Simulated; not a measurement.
# Te_O in ZrO₂ by PBEsol and r²SCAN

Te on an O site (Te_O) in ZrO₂ (Pca2₁), in a supercell of 96 atoms, run with PBEsol and with r²SCAN, both on PBEsol geometries, the first with 2 × 2 × 2 k-points, the second with 1 × 1 × 1 k-points. Chemical potentials are those of the pure elements in each functional. For O that is the O-rich limit. Other conditions shift all charge states alike, by an amount that depends on the compounds of Te too. Each panel has its own valence edge at zero. The table lists the levels that lie inside the gap in both.

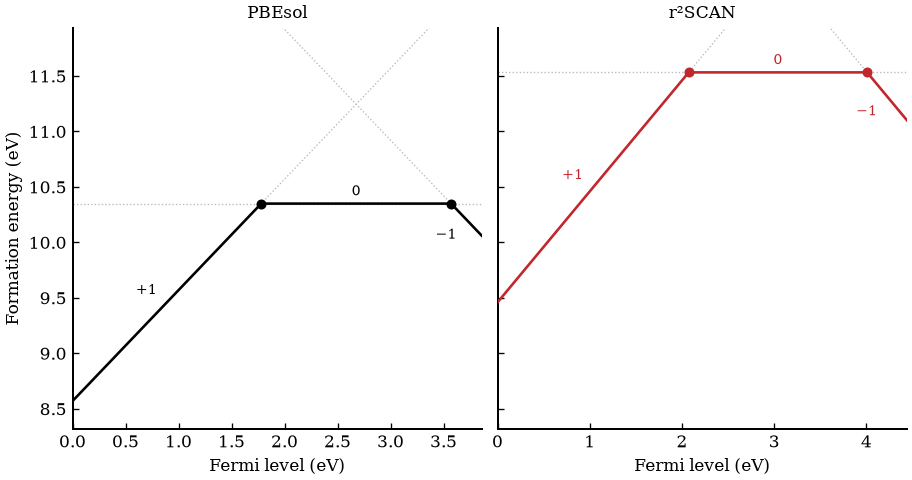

| level above the valence edge (eV) | PBEsol | r²SCAN |
| --- | --- | --- |
| ε(+1/0) | 1.78 | 2.07 |
| ε(0/−1) | 3.57 | 4.01 |
| gap | 3.86 | 4.44 |

The gap opens from 3.86 eV in PBEsol to 4.44 eV in r²SCAN. Through the gap the lowest state goes +1 → 0 → −1 in both. Of the levels inside both gaps, counted from each one's valence edge, ε(0/−1) moves the most, up by 0.44 eV. Under these conditions the neutral defect costs 10.35 eV in PBEsol and 11.53 eV in r²SCAN. The k-points differ too, so differences of a tenth of an eV needn't come from the functional. Charge states from +1 to −1 were run. Dotted lines continue the other charge states. The host's structure is taken as given; whether ZrO₂ has it at room conditions isn't tested.

Unless a measurement is named, the values are calculated.

Measured cost of this study's runs, whether or not they are used above, all on 8 threads of Arm Neoverse V2, shared host:

| run | level | formula | atoms | charge | k-mesh | cutoff | runs | wall time |
| --- | --- | --- | --- | --- | --- | --- | --- | --- |
| relaxation of atoms | PBEsol, spin-polarised | Zr32TeO63 | 96 | -1 to +1 | 1×1×1 | 420 eV | 2 | 7.1 to 7.3 min each |
| relaxation of atoms | PBEsol | Zr32TeO63 | 96 | 0 | 1×1×1 | 420 eV | 1 | 3.8 min |
| relaxation of atoms | PBEsol | ZrO2 | 24 | 0 | 2×1×2 | 420 eV | 1 | 6 s |
| SCF and bands | PBEsol | ZrO2 | 12 | 0 | 5×6×6 | 420 eV | 2 | 39 s each |
| SCF and fields at the nuclei, from a saved state | PBEsol, spin-polarised | Zr32TeO63 | 96 | -1 to +1 | 2×2×2 | 420 eV | 2 | 5 to 5.8 min each |
| SCF, from a saved state | PBEsol | Zr32TeO63 | 96 | 0 | 2×2×2 | 420 eV | 3 | 1.9 to 2.1 min each |
| SCF | PBEsol | ZrO2 | 24 | 0 | 4×2×4 | 420 eV | 1 | 8.2 s |
| place-levels (post-processing) | PBEsol | Zr32TeO63 | 96 | 0 | – | – | 1 | 0.39 s |
| SCF | r2SCAN, spin-polarised | Zr32TeO63 | 96 | -1 to +1 | 1×1×1 | 500 eV | 2 | 2 min each |
| SCF | r2SCAN | Zr32TeO63 | 96 | 0 | 1×1×1 | 500 eV | 1 | 45 s |
| SCF | r2SCAN | ZrO2 | 48 | 0 | 2×1×1 | 500 eV | 1 | 20 s |
| SCF and bands | r2SCAN | ZrO2 | 12 | 0 | 5×6×6 | 500 eV | 1 | 65 s |
| place-levels (post-processing) | r2SCAN | Zr32TeO63 | 96 | 0 | – | – | 1 | 0.23 s |

Each time is that of one step. Some steps read the files of earlier runs, which need not all be listed here.
